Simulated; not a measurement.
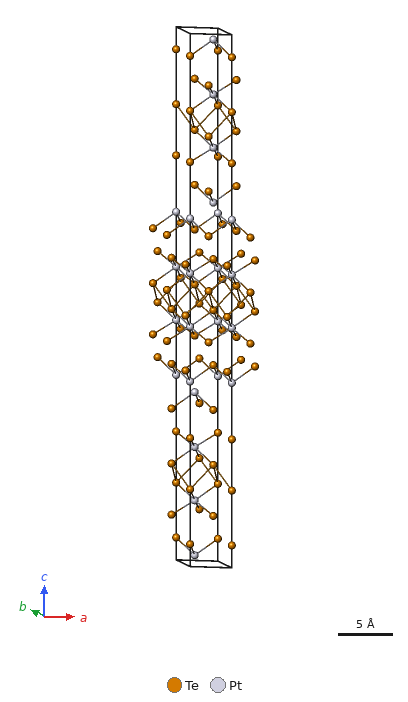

The structure (ball-and-stick view of the cell 3 times as large as that of the calculation, set on its symmetry axes, seen slightly off an axis; bonded neighbours outside the cell are drawn too).

# Single-point calculation, with input and output: Pt2Te3

- system: Pt2Te3 (10 atoms in the cell)
- method: DFT PBE, scalar-relativistic, plane waves, PAW, no spin polarisation

The structure derives from an entry of the Crystallography Open Database.

### Log
```
Warning: crystal.symmetry: narrowed to the stabiliser of the k-point mesh — unitary ops 12 → 4; excluded 8 operations that carry a point of the 9×9×8 mesh (shift [0, 0, 0]) off the mesh (the run samples exactly the mesh kpoints.mp_grid names, as under crystal.symmetry.detect: false, and its converged state has the mesh's symmetry, not the crystal's; ε∞, the Born charges and the force constants of a linear response (`dielectric:` by the response, `phonons.method: dfpt`) are averaged over those of the crystal's operations that the state keeps within a tolerance, where `mesh_tensors`, `unaveraged_element` or `gamma_mean_max_change_ev_ang2` stands beside them; a row that `dielectric.field_direction` solves alone is averaged likewise, with nothing beside; a Γ-centred mesh of equal divisions is mapped onto itself by every operation and keeps the whole group, as does a half-shifted one under kpoints.further_shifts: images)
Engine: dft, x86_64-unknown-linux-gnu
Pseudopotentials: kind: paw
Pseudopotential: Te, paw, valence charge 16, recommended cutoff 420 eV (normal), Te.paw
Pseudopotential: Pt, paw, valence charge 18, recommended cutoff 420 eV (normal), Pt.paw
Functional definition: PBE
  parameter kappa = 0.804
  parameter beta = 0.06672455060314922
  exchange = pbe_x(kappa = kappa, mu = beta*pi^2/3)
  correlation = pbe_c(beta = beta)
Crystal: 10 atoms, lattice volume = 235.404 Å³
Basis set: ecut = 500 eV, 6019 PW (Γ), exchange–correlation on 60×60×250 points (8 copies of the dense FFT grid, shifted against one another)
Bands: 101, of which v1, the nominal top of the filled ones, is band 84 counted from 1 (83 counted from 0)
Symmetry: 4 space group operations
k-points: 185 of 648
Non-local potential: Te, projectors of the file, l = 0: 2, l = 1: 2, l = 2: 2, l = 3: 2
Non-local potential: Pt, projectors of the file, l = 0: 3, l = 1: 2, l = 2: 2, l = 3: 1
PAW form: soft (Blöchl's): semilocal exchange-correlation on the pseudo side does not see the compensation charge
PAW one-centre angular grid: Te, 590 points (default); XC on 64 Gauss nodes
PAW one-centre angular grid: Pt, 590 points (default); XC on 64 Gauss nodes
Initial density: superposition of atomic densities (neutral atoms: chi_scale 0, normalization atom), corrected by the library's trained network
Initial wavefunctions: pseudopotential atomic-orbital guess
Functional: x = pbe(κ = 0.804, μ = 0.2195149727645171), c = pbe(β = 0.06672455060314922)
SCF iter   1: F=—  HF=-91974.893223 eV  |F-HF|=—  |Δ(HF+E_count)|=         —  Δρ=3.74e-3  dr2=6.42e-2  ethr=1.77e-3  ⟨swp⟩=6.1  Hψ=70264  notcnv=0  defer=343
preconditioner: auto → LDOS  [metal: Δε(μ)=0.008 eV  Ē_g=8.746 eV  σ=0.050 eV  W_gap=0.09  n_scr=72 (ndim 8)  ℏωp=21.1 eV  f_vac=0.012  D(μ)=2.96/eV (n_scr^D=8)  β→1.0]
SCF iter   2: F=—  HF=-91974.900002 eV  |F-HF|=—  |Δ(HF+E_count)|=   6.78e-3  Δρ=3.18e-3  dr2=6.66e-2  ethr=3.82e-5  ⟨swp⟩=2.1  Hψ=36869  notcnv=0  defer=1823
preconditioner: auto → Kerker (q_TF=auto, 2.579 Å⁻¹)  [metal: Δε(μ)=0.003 eV  Ē_g=8.746 eV  σ=0.050 eV  W_gap=0.03  n_scr=72 (ndim 8)  ℏωp=21.1 eV  f_vac=0.010  D(μ)=3.05/eV (n_scr^D=8)  β→0.5]
SCF iter   3: F=—  HF=-91974.888864 eV  |F-HF|=—  |Δ(HF+E_count)|=   1.11e-2  Δρ=7.89e-4  dr2=9.63e-4  ethr=3.82e-5  ⟨swp⟩=2.0  Hψ=24199  notcnv=0  defer=1823
SCF iter   4: F=—  HF=-91974.889287 eV  |F-HF|=—  |Δ(HF+E_count)|=   4.23e-4  Δρ=1.63e-4  dr2=2.06e-4  ethr=5.73e-7  ⟨swp⟩=2.0  Hψ=23875  notcnv=0  defer=1823
SCF iter   5: F=—  HF=-91974.889292 eV  |F-HF|=—  |Δ(HF+E_count)|=   4.78e-6  Δρ=6.00e-5  dr2=6.84e-5  ethr=1.23e-7  ⟨swp⟩=2.0  Hψ=22336  notcnv=0  defer=1823
SCF iter   6: F=—  HF=-91974.889424 eV  |F-HF|=—  |Δ(HF+E_count)|=   1.32e-4  Δρ=2.38e-5  dr2=1.17e-5  ethr=4.07e-8  ⟨swp⟩=1.6  Hψ=17381  notcnv=0  defer=1823
SCF iter   7: F=—  HF=-91974.889423 eV  |F-HF|=—  |Δ(HF+E_count)|=   6.56e-7  Δρ=1.03e-5  dr2=2.22e-6  ethr=6.98e-9  ⟨swp⟩=2.4  Hψ=25821  notcnv=0  defer=1823
SCF iter   8: F=—  HF=-91974.889423 eV  |F-HF|=—  |Δ(HF+E_count)|=   9.66e-8  Δρ=4.28e-6  dr2=1.53e-7  ethr=1.32e-9  ⟨swp⟩=1.1  Hψ=16994  notcnv=0  defer=1823
SCF iter   9: F=-91974.889423 eV  HF=-91974.889423 eV  |F-HF|=5.53e-9  |Δ(HF+E_count)|=   7.35e-9  Δρ=1.25e-6  dr2=1.15e-8  ethr=5.95e-11  ⟨swp⟩=10.9  Hψ=85341  notcnv=0
SCF 1 converged in 9 iterations: F = -91974.889423 eV  dr2 = 1.15e-8
  greatest PAW one-centre occupation: 1.000 electrons in one spin orbital (limit 2), on the Pt atom at site 9 (counted from 0), in its partial waves of l = 0
```

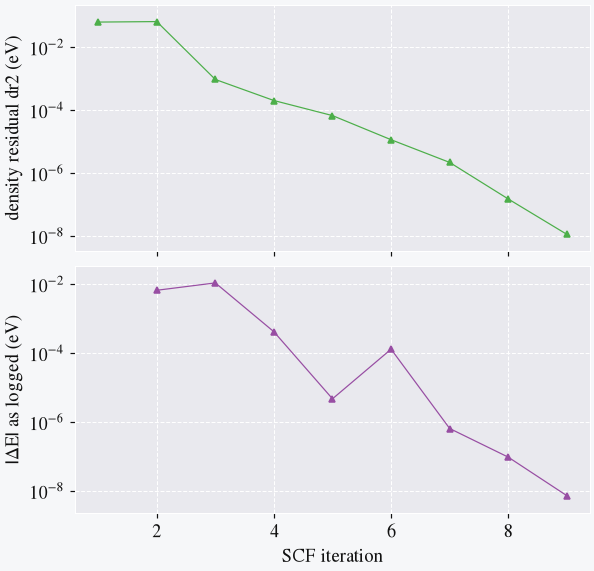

Convergence of the self-consistent field: density residual dr2 and size of the energy change against the SCF iteration. The residual falls almost steadily, with no more than small rises.

```
SCF converged after 9 iterations
Free energy (F): -91974.889423 eV
Harris-Foulkes:  -91974.889423 eV  (|F-HF|=5.53e-9)
Internal energy: -91974.885642 eV  (E = F + TS)
E sigma→0 (E₀):  -91974.887533 eV
Entropy (-TS):   -0.003780 eV (-0.378 meV/atom)
Fermi energy:    14.207341 eV
--- Per-component energies (eV) ---
  E_band       = -2294.090463
  E_kinetic    = 3643.840764
  E_local      = -15529.854176  (includes V_loc(G=0)·N_el)
  E_nonlocal   = -1064.277146
  E_hartree    = 7968.498503
  E_xc         = -1797.584530
  E_vxc        = -1842.678605  (∫ρ·V_xc dr)
  E_paw        = -65792.375949  (= ΣΔE_a)
  E_vpaw       = -3438.113447  (= ΣTr[D̂ρ^β])
  E_aug_tail   = 0.000376  (compensation charges beyond the density's cutoff)
  E_ewald      = -19403.133484
  E_smearing   = -0.003780  (= −TS)
  E_closure    = -0.000000  (closes the sum)
  Σ components = -91974.889423   (vs F -91974.889423, Δ=0.00e0)
--- Forces (eV/Å), atoms counted from 1 ---
  atom   1  Te     0.00040743    -0.00023523    -0.54855445
  atom   2  Te    -0.00040743     0.00023523     0.54855445
  atom   3  Te    -0.00026947     0.00015558    -1.27758374
  atom   4  Te     0.00026947    -0.00015558     1.27758374
  atom   5  Te     0.00030012    -0.00017327     1.36535028
  atom   6  Te    -0.00030012     0.00017327    -1.36535028
  atom   7  Pt    -0.00021120     0.00012194     1.02081189
  atom   8  Pt     0.00021120    -0.00012194    -1.02081189
  atom   9  Pt     0.00010239    -0.00005912     1.34653353
  atom  10  Pt    -0.00010239     0.00005912    -1.34653353
  max |Σ_I F_I| component: 4.44e-16 eV/Å
--- Stress (GPa, compression-positive) ---
        4.083835       0.001348       0.000927
        0.001348       4.085391      -0.000535
        0.000927      -0.000535       2.656120
  P = ⅓ Tr σ = 3.6084 GPa (36.084 kbar)
--- Band table (eV; the first three rows and the last of 185) ---
  k-point 0: bands = ["-84.9754", "-84.9754", "-83.9049", "-83.8803", "-39.2536", "-39.2536", "-39.2536", "-39.2536", "-39.1451", "-39.1451", "-38.2256", "-38.2255", "-38.1014", "-38.0740", "-38.0738", "-38.0043", "-23.4549", "-23.4549", "-23.4464", "-23.4328", "-23.4292", "-23.4291", "-23.4121", "-23.4120", "-23.4080", "-23.4080", "-23.3989", "-23.3988", "-23.3987", "-23.3987", "-23.3917", "-23.3917", "-23.3883", "-23.3883", "-23.3882", "-23.3882", "-23.0509", "-23.0508", "-23.0508", "-23.0508", "-23.0327", "-23.0326", "-23.0326", "-23.0325", "-23.0254", "-23.0247", "-0.0950", "0.5299", "1.3650", "2.1769", "2.3400", "3.5102", "7.3876", "8.3163", "8.3165", "8.3840", "8.3841", "8.7080", "8.9532", "9.3452", "9.3455", "10.0497", "10.0805", "10.0806", "10.3017", "10.3018", "10.3300", "10.3300", "11.3676", "11.6279", "11.6280", "11.9305", "12.6604", "12.7743", "12.7743", "12.9034", "12.9034", "13.0773", "13.5158", "13.6118", "13.6119", "14.6736", "14.6737", "15.5013", "15.6567", "15.6568", "15.7523", "15.7524", "16.3018", "16.6132", "16.6134", "16.9805", "17.8537", "18.8266", "19.2439", "19.5183", "19.5183", "19.9271", "20.0512", "20.0513", "20.1977"]
  k-point 1: bands = ["-84.9754", "-84.9754", "-83.9049", "-83.8803", "-39.2536", "-39.2536", "-39.2536", "-39.2536", "-39.1451", "-39.1451", "-38.2256", "-38.2255", "-38.1014", "-38.0740", "-38.0738", "-38.0043", "-23.4549", "-23.4549", "-23.4464", "-23.4328", "-23.4292", "-23.4291", "-23.4121", "-23.4120", "-23.4080", "-23.4080", "-23.3989", "-23.3988", "-23.3987", "-23.3987", "-23.3917", "-23.3917", "-23.3883", "-23.3883", "-23.3882", "-23.3882", "-23.0509", "-23.0508", "-23.0508", "-23.0508", "-23.0327", "-23.0326", "-23.0326", "-23.0325", "-23.0254", "-23.0247", "-0.0947", "0.5274", "1.3799", "2.0941", "2.4213", "3.4967", "7.4174", "8.3163", "8.3165", "8.3840", "8.3841", "8.5486", "9.1054", "9.3453", "9.3455", "10.0338", "10.0805", "10.0806", "10.3017", "10.3018", "10.3300", "10.3300", "11.3676", "11.6278", "11.6280", "11.9465", "12.6376", "12.7767", "12.7768", "12.9013", "12.9014", "12.9719", "13.6092", "13.6092", "13.6653", "14.6869", "14.6871", "15.4013", "15.5498", "15.5499", "15.8666", "15.8667", "16.3657", "16.5927", "16.5928", "16.9870", "17.8508", "18.7976", "19.2791", "19.5284", "19.5284", "19.8834", "20.0431", "20.0431", "20.1979"]
  k-point 2: bands = ["-84.9754", "-84.9754", "-83.9049", "-83.8803", "-39.2536", "-39.2536", "-39.2536", "-39.2536", "-39.1451", "-39.1451", "-38.2256", "-38.2255", "-38.1014", "-38.0740", "-38.0738", "-38.0043", "-23.4549", "-23.4549", "-23.4464", "-23.4328", "-23.4292", "-23.4291", "-23.4121", "-23.4120", "-23.4080", "-23.4080", "-23.3989", "-23.3988", "-23.3987", "-23.3987", "-23.3917", "-23.3917", "-23.3883", "-23.3883", "-23.3882", "-23.3882", "-23.0509", "-23.0508", "-23.0508", "-23.0508", "-23.0327", "-23.0326", "-23.0326", "-23.0325", "-23.0254", "-23.0247", "-0.0939", "0.5215", "1.4207", "1.9708", "2.5381", "3.4621", "7.5034", "8.3133", "8.3164", "8.3165", "8.3840", "8.3841", "9.3181", "9.3453", "9.3455", "9.9870", "10.0806", "10.0806", "10.3018", "10.3018", "10.3299", "10.3299", "11.3677", "11.6276", "11.6278", "11.9948", "12.5461", "12.7830", "12.7831", "12.8500", "12.8960", "12.8961", "13.6029", "13.6030", "13.9444", "14.7219", "14.7221", "15.1691", "15.4230", "15.4231", "16.0180", "16.0181", "16.4851", "16.5336", "16.5337", "17.0056", "17.8437", "18.7365", "19.3600", "19.5540", "19.5540", "19.7879", "20.0221", "20.0221", "20.1867"]
  k-point 184: bands = ["-84.9753", "-84.9753", "-83.8961", "-83.8889", "-39.2571", "-39.2571", "-39.2548", "-39.2548", "-39.1448", "-39.1448", "-38.2450", "-38.2218", "-38.1768", "-38.0576", "-38.0078", "-38.0029", "-23.4562", "-23.4483", "-23.4403", "-23.4378", "-23.4264", "-23.4201", "-23.4176", "-23.4141", "-23.4112", "-23.4059", "-23.3999", "-23.3994", "-23.3977", "-23.3976", "-23.3901", "-23.3898", "-23.3882", "-23.3882", "-23.3862", "-23.3860", "-23.0506", "-23.0506", "-23.0476", "-23.0476", "-23.0338", "-23.0336", "-23.0324", "-23.0323", "-23.0233", "-23.0225", "1.8836", "2.1427", "2.1555", "2.5041", "2.9306", "3.0362", "7.0260", "7.2796", "8.0969", "8.2541", "8.5449", "8.7058", "8.9014", "9.3278", "9.4576", "9.7102", "9.7667", "9.8650", "10.1204", "10.3575", "10.4189", "10.5277", "10.5933", "10.6323", "10.8156", "10.9004", "10.9677", "11.0898", "11.3727", "11.6976", "12.0045", "12.1629", "12.3153", "12.3538", "12.3917", "12.7006", "12.7513", "13.5445", "13.5941", "14.4253", "15.5041", "15.5176", "15.7841", "16.3715", "16.8865", "18.0062", "18.3334", "18.7250", "18.8830", "19.4068", "19.4187", "20.1137", "20.1711", "21.0250", "22.0861"]
--- Bader charges: 10 sites ---
  site symbol  charge [e]  shift [e]
     0     Te      0.2116     0.0001
     1     Te      0.2116     0.0001
     2     Te      0.2688     0.0002
     3     Te      0.2689     0.0002
     4     Te      0.3412     0.0010
     5     Te      0.3412     0.0010
     6     Pt     -0.2897     0.0002
     7     Pt     -0.2897     0.0002
     8     Pt     -0.5320     0.0011
     9     Pt     -0.5320     0.0011
  estimated error of the sums over rays = 3.1e-4 e
```

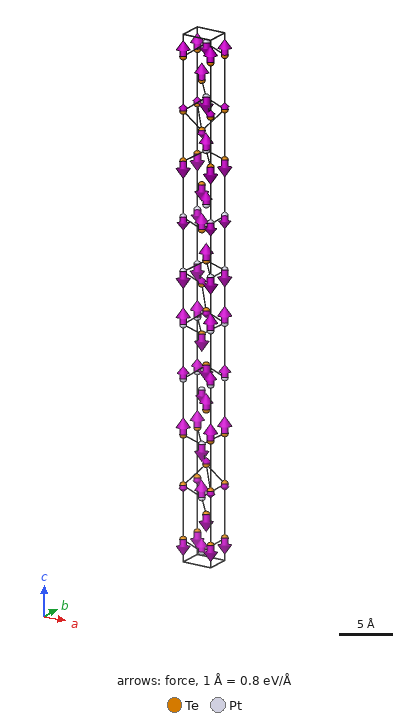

Forces on the atoms as pink arrows (ball-and-stick view of the cell 3 times as large as that of the calculation, set on its symmetry axes, seen slightly off an axis). The largest act on Te5, Te6 (1.37 eV/Å); Pt9, Pt10 (1.35 eV/Å); Te3, Te4 (1.28 eV/Å); Pt7, Pt8 (1.02 eV/Å), among others. Atoms are counted from 1 in the order of the input and aren't labelled in the picture. The geometry is not a stationary point of this energy.

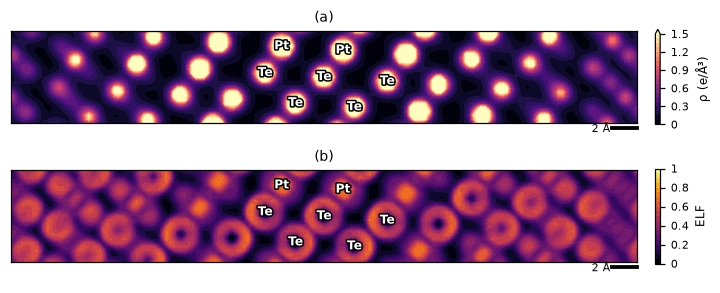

(a) valence electron density; (b) ELF on the (111) plane of the conventional cell. The section cuts through Te and Pt sites. Te–Pt (2.62 Å): ρ is about 0.55 e/Å³ halfway; the ELF is about 0.50 at the midpoint. Te–Te (3.19 Å): ρ at the midpoint is about 0.22 e/Å³; the ELF peaks at about 0.60 in the valence shell of Te, 1.2 Å from its nucleus, and drops to about 0.35 between the two atoms. Te–Pt (2.72 Å): ρ is about 0.46 e/Å³ halfway; the ELF is about 0.50 at the midpoint. Away from the nuclei the density in this plane falls to 0.02 e/Å³ at its lowest. The strong features right at Pt lie inside the PAW spheres (semicore, d or f shells) and say nothing about bonding. In a PAW calculation such maps are meaningful between the atoms, not at the nuclei.

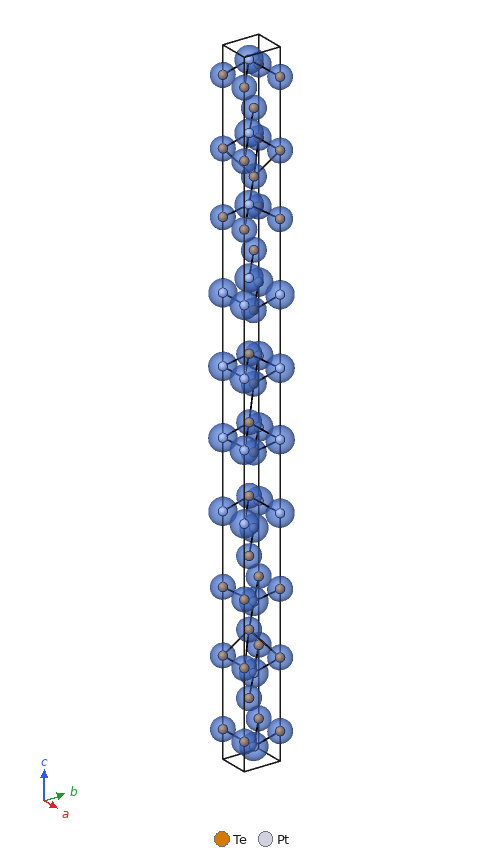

Isosurface of the valence pseudo-density at 0.8 e/Å³ (blue), seen slightly off an axis. Sticks mark near contacts. The outline is the cell set on symmetry axes. At this value the density breaks into separate islands; it holds about 70 % of the electrons treated as valence (semicore included). It is pinched off along the Te–Pt (2.62 Å), Te–Te (3.19 Å) and Te–Pt (2.72 Å) contacts. On the grid the lowest density along these lines, outside the cores, is 0.55 e/Å³ (Te–Pt, 2.62 Å), 0.22 e/Å³ (Te–Te, 3.19 Å) and 0.46 e/Å³ (Te–Pt, 2.72 Å).

This output came from the following input.

### Input file
```yaml
crystal:
  lattice:
    - [-2.0015, 3.4666996914, 0.0]
    - [-4.003, 0.0, 0.0]
    - [-2.0015, 1.1555665638, 16.9633333333]
  atoms:
    - { symbol: Te, position: [0.855, 0.855, 0.435] }
    - { symbol: Te, position: [0.145, 0.145, 0.565] }
    - { symbol: Te, position: [0.958, 0.958, 0.126] }
    - { symbol: Te, position: [0.042, 0.042, 0.874] }
    - { symbol: Te, position: [0.759, 0.759, 0.723] }
    - { symbol: Te, position: [0.241, 0.241, 0.277] }
    - { symbol: Pt, position: [0.653, 0.653, 0.041] }
    - { symbol: Pt, position: [0.347, 0.347, 0.959] }
    - { symbol: Pt, position: [0.55, 0.55, 0.35] }
    - { symbol: Pt, position: [0.45, 0.45, 0.65] }
basis:
  ecutwfc: 500
  fft_grid_basis: typed
kpoints:
  mp_grid: { grid: [9, 9, 8] }
hamiltonian:
  xc: pbe
scf:
  occupations: { method: gaussian, width: 0.05 }
output:
  forces: true
  stress: true
  eigenvalues: true
  bader: true
  write_density: true
  volumetric_format: npy
  elf: true
```

Launch command:
```bash
dft run input.yaml --threads 2 --pin off --max-ram 4096MiB --backend cpu --events-out ev --progress --plain --runs-dir out
```

### Results in brief

```tsv
quantity	value
outcome	converged
space group (tolerance 0.01 Å)	R-3m (166)
electrons treated	168
free energy	−91974.8894 eV
Fermi energy	14.207 eV
gap on the k-point mesh	none (metallic)
pressure	3.61 GPa
largest force (length of the vector)	1.365 eV/Å
hardware	2 threads of Intel Xeon (Granite Rapids), 32 GiB of memory available, shared host
wall time	2.8 min (CPU time 5.6 min)
peak memory	3.2 GiB
```

### Notes

The program warns: the k-point mesh lowers the symmetry that the run can use. Spin–orbit coupling is left out, which matters for Pt.
